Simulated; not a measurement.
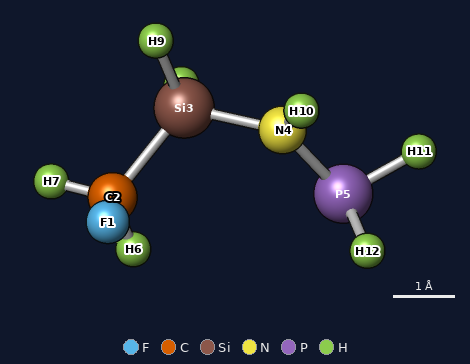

*The starting structure (ball-and-stick view, seen on its broad side; atoms are numbered from 1 in the order of the input).*

Run report: CH$_{7}$FNPSi, molecular dynamics (part 1 of 2)

The run: molecular dynamics of CH$_{7}$FNPSi. Method and program: RKS r2SCAN-rvv10/6-31G*.

The geometry comes from this level: PBE0-D4/def2-TZVP. Figures and captions count atoms from 1; the log counts them from 0 in places.

**Output**
```
Functional definition: r2SCAN+rVV10
  name "r2SCAN+rVV10"
  cite "Furness, Kaplan, Ning, Perdew & Sun, J. Phys. Chem. Lett. 11, 8208 (2020) doi:10.1021/acs.jpclett.0c02405"
  cite "Furness, Kaplan, Ning, Perdew & Sun, J. Phys. Chem. Lett. 11, 9248 (2020) doi:10.1021/acs.jpclett.0c03077"
  cite "Vydrov & Van Voorhis, J. Chem. Phys. 133, 244103 (2010) doi:10.1063/1.3521275"
  cite "Sabatini, Gorni & de Gironcoli, Phys. Rev. B 87, 041108(R) (2013) doi:10.1103/PhysRevB.87.041108"
  cite "Ning et al., Phys. Rev. B 106, 075422 (2022) doi:10.1103/PhysRevB.106.075422"
  parent "r2scan"
  parameter k0 = 0.174
  parameter k1 = 0.065
  parameter a1 = 4.9479
  exchange = r2scan_x(k0 = k0, k1 = k1, a1 = a1)
  correlation = r2scan_c + rvv10(11.95, 0.0093)
1203 factors; their error is unknown
mean field evaluation 1: about -22509.5775 eV, gradient 5.9e1 eV
mean field evaluation 2: about -22492.9256 eV, gradient 9.9e1 eV
mean field evaluation 4: about -22516.4983 eV, gradient 5.5e0 eV
mean field evaluation 8: about -22516.5726 eV, gradient 1.6e-1 eV
mean field evaluation 16: about -22516.4924 eV, gradient 1.9e-4 eV
mean field -22516.49240035 eV, -827.4658334861 hartree, gradient 1.2e-5 eV, S^2 0.000000; 0 other end points of the search recorded, 0 dependent functions left out
the calculation of the forces begins
reference -22516.49240993 eV, -827.4658338382 hartree; 29, 29 occupied and 68, 68 virtual orbitals, 1203 factors
md step     0: t =     0.00 fs  T =   300.0 K  F+E_penalty+E_count = -22516.49240035 eV  E_kin = 0.387780 eV  conserved = -22516.10462035 eV  (28 SCF iters)
these checks for a lower state are left out or cut short: starts, cluster_reference, orbital_swaps, neighbouring_geometries, increment
1203 factors; their error is unknown
mean field -22516.33662070 eV, -827.4601086895 hartree, gradient 1.0e-5 eV, S^2 0.000000; 0 other end points of the search recorded, 0 dependent functions left out
[... from here on the field's lines of each further geometry are left out, up to the last ...]
md step     1: t =     2.00 fs  T =   206.0 K  F+E_penalty+E_count = -22516.33662070 eV  E_kin = 0.266335 eV  conserved = -22516.07028561 eV  (30 SCF iters)
md step     2: t =     4.00 fs  T =   134.8 K  F+E_penalty+E_count = -22516.24811148 eV  E_kin = 0.174223 eV  conserved = -22516.07388824 eV  (30 SCF iters)
md step     3: t =     6.00 fs  T =   119.8 K  F+E_penalty+E_count = -22516.23776649 eV  E_kin = 0.154808 eV  conserved = -22516.08295862 eV  (30 SCF iters)
md step     4: t =     8.00 fs  T =   100.5 K  F+E_penalty+E_count = -22516.20138489 eV  E_kin = 0.129874 eV  conserved = -22516.07151114 eV  (31 SCF iters)
md step     5: t =    10.00 fs  T =   135.5 K  F+E_penalty+E_count = -22516.25257508 eV  E_kin = 0.175196 eV  conserved = -22516.07737882 eV  (30 SCF iters)
md step     6: t =    12.00 fs  T =   185.0 K  F+E_penalty+E_count = -22516.32725799 eV  E_kin = 0.239095 eV  conserved = -22516.08816326 eV  (31 SCF iters)
md step     7: t =    14.00 fs  T =   180.1 K  F+E_penalty+E_count = -22516.30740308 eV  E_kin = 0.232849 eV  conserved = -22516.07455391 eV  (30 SCF iters)
md step     8: t =    16.00 fs  T =   191.1 K  F+E_penalty+E_count = -22516.33467495 eV  E_kin = 0.247058 eV  conserved = -22516.08761729 eV  (30 SCF iters)
md step     9: t =    18.00 fs  T =   156.3 K  F+E_penalty+E_count = -22516.27267059 eV  E_kin = 0.202016 eV  conserved = -22516.07065471 eV  (31 SCF iters)
md step    10: t =    20.00 fs  T =   193.3 K  F+E_penalty+E_count = -22516.33674838 eV  E_kin = 0.249876 eV  conserved = -22516.08687198 eV  (29 SCF iters)
md step    11: t =    22.00 fs  T =   200.7 K  F+E_penalty+E_count = -22516.34854704 eV  E_kin = 0.259392 eV  conserved = -22516.08915457 eV  (31 SCF iters)
md step    12: t =    24.00 fs  T =   131.0 K  F+E_penalty+E_count = -22516.23621190 eV  E_kin = 0.169323 eV  conserved = -22516.06688926 eV  (30 SCF iters)
md step    13: t =    26.00 fs  T =   150.3 K  F+E_penalty+E_count = -22516.28107292 eV  E_kin = 0.194335 eV  conserved = -22516.08673763 eV  (31 SCF iters)
md step    14: t =    28.00 fs  T =   145.5 K  F+E_penalty+E_count = -22516.26866506 eV  E_kin = 0.188072 eV  conserved = -22516.08059260 eV  (31 SCF iters)
md step    15: t =    30.00 fs  T =   141.0 K  F+E_penalty+E_count = -22516.25780686 eV  E_kin = 0.182290 eV  conserved = -22516.07551701 eV  (30 SCF iters)
md step    16: t =    32.00 fs  T =   163.1 K  F+E_penalty+E_count = -22516.29364223 eV  E_kin = 0.210869 eV  conserved = -22516.08277346 eV  (29 SCF iters)
md step    17: t =    34.00 fs  T =   159.7 K  F+E_penalty+E_count = -22516.28755577 eV  E_kin = 0.206429 eV  conserved = -22516.08112709 eV  (30 SCF iters)
md step    18: t =    36.00 fs  T =   159.2 K  F+E_penalty+E_count = -22516.27927094 eV  E_kin = 0.205806 eV  conserved = -22516.07346490 eV  (30 SCF iters)
md step    19: t =    38.00 fs  T =   154.8 K  F+E_penalty+E_count = -22516.29140675 eV  E_kin = 0.200032 eV  conserved = -22516.09137476 eV  (31 SCF iters)
the calculation of the forces begins
reference -22516.20674829 eV, -827.4553359667 hartree; 29, 29 occupied and 68, 68 virtual orbitals, 1203 factors
1203 factors; their error is unknown
mean field evaluation 192: about -22516.2066 eV, gradient 2.2e-1 eV
mean field -22516.20673867 eV, -827.4553356129 hartree, gradient 1.4e-5 eV, S^2 0.000000; 1 other end points of the search recorded, 0 dependent functions left out
the calculation of the forces begins
reference -22516.20674829 eV, -827.4553359667 hartree; 29, 29 occupied and 68, 68 virtual orbitals, 1203 factors
md step    20: t =    40.00 fs  T =   115.4 K  F+E_penalty+E_count = -22516.20673867 eV  E_kin = 0.149145 eV  conserved = -22516.05759409 eV  (29 SCF iters)
```

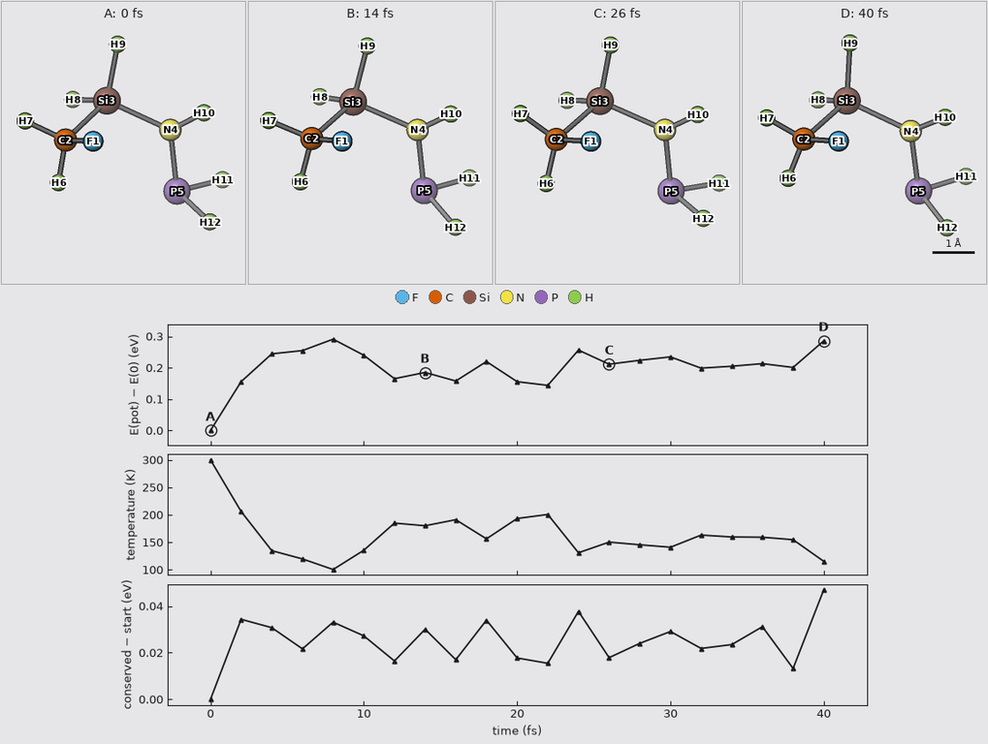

*Frames of the molecular dynamics (ball-and-stick, seen at a tilt) above the curves, on which the letters mark them.*

The trajectory kept here has 21 frames over 40 fs. The temperature starts at 300 K, ranges from 100 to 300 K and averages 156 K over the second half. The potential energy ends 0.286 eV above its first value. The conserved quantity stays within 0.047 eV. After an unweighted best fit of the last frame on the first, the root-mean-square displacement is 0.16 Å, and H6 has moved furthest (0.25 Å).

```
Total energy: -22516.20674829 eV, -827.4553359667 hartree
Atom 0 at    -1.729391    -0.530831     1.518773 Å, force    -0.818221    -1.030098     0.279189 eV/Å
Atom 1 at    -1.179504     0.714476     1.378049 Å, force     1.988071     0.013488    -0.574076 eV/Å
Atom 2 at     0.626525     0.337414     0.800821 Å, force     0.065069     1.493054     0.008195 eV/Å
Atom 3 at     0.665714    -0.708227    -0.579298 Å, force    -0.025443    -1.793724     0.075981 eV/Å
Atom 4 at     0.306193    -0.142461    -2.166534 Å, force    -0.063705     0.464176     0.110304 eV/Å
Atom 5 at    -1.769606     1.338865     0.762589 Å, force    -0.904429     0.481539    -1.522171 eV/Å
Atom 6 at    -1.198760     1.262942     2.285727 Å, force     0.168330     0.304824     1.694750 eV/Å
Atom 7 at     1.398506     1.629677     0.398637 Å, force    -0.584963    -0.783912     0.355181 eV/Å
Atom 8 at     1.272225    -0.249539     2.020402 Å, force    -0.010627    -0.226152    -0.372497 eV/Å
Atom 9 at     0.741087    -1.748323    -0.453632 Å, force    -0.083562     1.356610     0.001649 eV/Å
Atom 10 at     1.341039    -0.798693    -2.873343 Å, force     0.030809    -0.203809    -0.263385 eV/Å
Atom 11 at    -0.744506    -1.006766    -2.635293 Å, force     0.238670    -0.075996     0.206881 eV/Å
Dipole moment:     0.055216    -0.141513    -0.022976 e Å
```

**Trajectory as extended XYZ (Å, eV, eV/Å), 18 of the 21 frames kept, from step=0 to step=20**
```
12
Properties=species:S:1:pos:R:3:forces:R:3 step=0 time_fs=0.0 energy=-22516.49240 temperature=300.0
F    -1.8193   -0.5019    1.6207   -0.1029  -0.3733   0.0711
C    -1.1506    0.6781    1.3024    0.1064   0.1488  -0.0215
Si    0.6319    0.3140    0.7897   -0.0240   0.1755   0.2119
N     0.7462   -0.6834   -0.6136    0.1071  -0.1069   0.1111
P     0.2981   -0.1309   -2.1608   -0.1412   0.2969  -0.3397
H    -1.7021    1.1744    0.4957   -0.0859   0.1242  -0.1180
H    -1.1818    1.3378    2.1778   -0.0212   0.1561   0.1195
H     1.2678    1.6357    0.5415    0.0683   0.0663   0.0004
H     1.3166   -0.4131    1.8886    0.0165  -0.0501   0.0319
H     0.9595   -1.6608   -0.4857    0.0754  -0.3029   0.0556
H     1.3436   -0.6747   -2.9588    0.0745  -0.0507  -0.0720
H    -0.6328   -1.1302   -2.5636   -0.0729  -0.0840  -0.0503
12
Properties=species:S:1:pos:R:3:forces:R:3 step=1 time_fs=2.0 energy=-22516.33662 temperature=206.0
F    -1.8131   -0.4969    1.6122   -0.2348  -0.9569   0.3329
C    -1.1456    0.6722    1.3125   -0.5713   1.2440  -0.1329
Si    0.6281    0.3185    0.7873   -0.2967  -0.6427   0.1740
N     0.7453   -0.6838   -0.6207   -0.2572   1.0573   0.4567
P     0.2975   -0.1354   -2.1559    0.3983   0.8310  -0.5089
H    -1.7334    1.1288    0.4534    0.6375   0.1157   0.9438
H    -1.1735    1.3320    2.2414   -0.0956  -0.3343  -1.0892
H     1.2623    1.5895    0.5609    0.4653   0.9512  -0.1879
H     1.3154   -0.4118    1.8722    0.0691  -0.1541   0.1535
H     0.9293   -1.6359   -0.4553    0.3145  -1.5577   0.1035
H     1.3797   -0.6656   -2.9244   -0.1772  -0.0522  -0.1361
H    -0.6495   -1.0739   -2.5971   -0.2519  -0.5015  -0.1094
12
Properties=species:S:1:pos:R:3:forces:R:3 step=2 time_fs=4.0 energy=-22516.24811 temperature=134.8
F    -1.8075   -0.4938    1.6044   -0.3640  -1.4576   0.5540
C    -1.1424    0.6703    1.3222   -0.6117   1.3033  -0.3619
Si    0.6240    0.3222    0.7851   -0.1918  -0.8199   0.1799
N     0.7437   -0.6813   -0.6266   -0.0222  -0.8257   1.1916
P     0.2974   -0.1389   -2.1517    0.5436   0.9799  -0.8067
H    -1.7403    1.0877    0.4473    0.7415   0.4541   1.0599
H    -1.1688    1.3134    2.2633   -0.1491  -0.2081  -1.2051
H     1.2746    1.5798    0.5732    0.5107   1.0880  -0.2294
H     1.3169   -0.4163    1.8616    0.0533  -0.1662   0.1593
H     0.9111   -1.6707   -0.4210   -0.0162   0.2435  -0.3132
H     1.4091   -0.6584   -2.8953   -0.3892  -0.0570  -0.2034
H    -0.6758   -1.0368   -2.6348   -0.1048  -0.5342  -0.0250
12
Properties=species:S:1:pos:R:3:forces:R:3 step=4 time_fs=8.0 energy=-22516.20139 temperature=100.5
F    -1.7985   -0.4972    1.5923   -0.4512  -1.6671   0.6373
C    -1.1400    0.6762    1.3372    0.6504  -0.6251  -0.8109
Si    0.6156    0.3270    0.7815    1.0163   0.3986   0.2434
N     0.7405   -0.6859   -0.6273   -0.2352  -0.8115   1.4001
P     0.2989   -0.1425   -2.1466   -0.0863   0.7804  -1.2354
H    -1.6905    1.0783    0.5238   -0.5505   1.3375  -0.8787
H    -1.1775    1.2789    2.2071   -0.1481   1.1197   1.0278
H     1.3418    1.6557    0.5758   -0.3682  -0.5092  -0.0011
H     1.3228   -0.4412    1.8547   -0.1176   0.0380  -0.0712
H     0.8687   -1.6755   -0.3980    0.0589   0.1903  -0.3467
H     1.4209   -0.6522   -2.8638   -0.3392  -0.1637  -0.3775
H    -0.7258   -1.0148   -2.7045    0.5706  -0.0879   0.4129
12
Properties=species:S:1:pos:R:3:forces:R:3 step=5 time_fs=10.0 energy=-22516.25257 temperature=135.5
F    -1.7954   -0.5040    1.5883   -0.3303  -1.1087   0.4427
C    -1.1367    0.6779    1.3410    0.1029   0.2143  -0.5952
Si    0.6132    0.3298    0.7802    1.3374   0.6022   0.3058
N     0.7382   -0.6929   -0.6215   -0.5361   1.0729   0.7547
P     0.2997   -0.1427   -2.1462   -0.2475   0.7903  -1.1168
H    -1.6833    1.1439    0.5321   -0.2741   0.6688  -0.4043
H    -1.1908    1.3137    2.2146   -0.0199   0.4132   0.4923
H     1.3631    1.6801    0.5747   -0.5972  -0.8846   0.0458
H     1.3208   -0.4537    1.8496   -0.1573   0.1171  -0.1161
H     0.8472   -1.6476   -0.4106    0.2995  -1.6259   0.1064
H     1.4052   -0.6572   -2.8681   -0.1518  -0.2112  -0.4118
H    -0.7236   -1.0128   -2.7197    0.5744  -0.0483   0.4965
12
Properties=species:S:1:pos:R:3:forces:R:3 step=6 time_fs=12.0 energy=-22516.32726 temperature=185.0
F    -1.7930   -0.5131    1.5852   -0.1613  -0.3663   0.2006
C    -1.1331    0.6802    1.3430   -0.8300   1.6967  -0.3231
Si    0.6125    0.3334    0.7793    1.2645   0.3766   0.3718
N     0.7345   -0.6970   -0.6137   -0.4144  -0.0805   0.5548
P     0.3002   -0.1420   -2.1473   -0.0702   0.8520  -0.8597
H    -1.6866    1.2351    0.5249    0.3254  -0.4549   0.5745
H    -1.2048    1.3643    2.2408    0.1472  -0.6827  -0.5397
H     1.3614    1.6707    0.5755   -0.5395  -0.7485   0.0173
H     1.3127   -0.4618    1.8400   -0.1211   0.1258  -0.0425
H     0.8372   -1.6819   -0.4191    0.1487  -0.3508  -0.0336
H     1.3837   -0.6703   -2.8881   -0.0215  -0.1807  -0.3366
H    -0.6993   -1.0127   -2.7159    0.2722  -0.1866   0.4162
```

Time and hardware: the run behind this (12 atoms in its input) took 68 s of wall time on 4 threads of Arm Neoverse V2. The command was `dft run in.yaml --threads 4 --pin off --events-out ev --progress --plain --max-ram 10444MiB`. The host was shared, so the time is rough. The program was a development build.
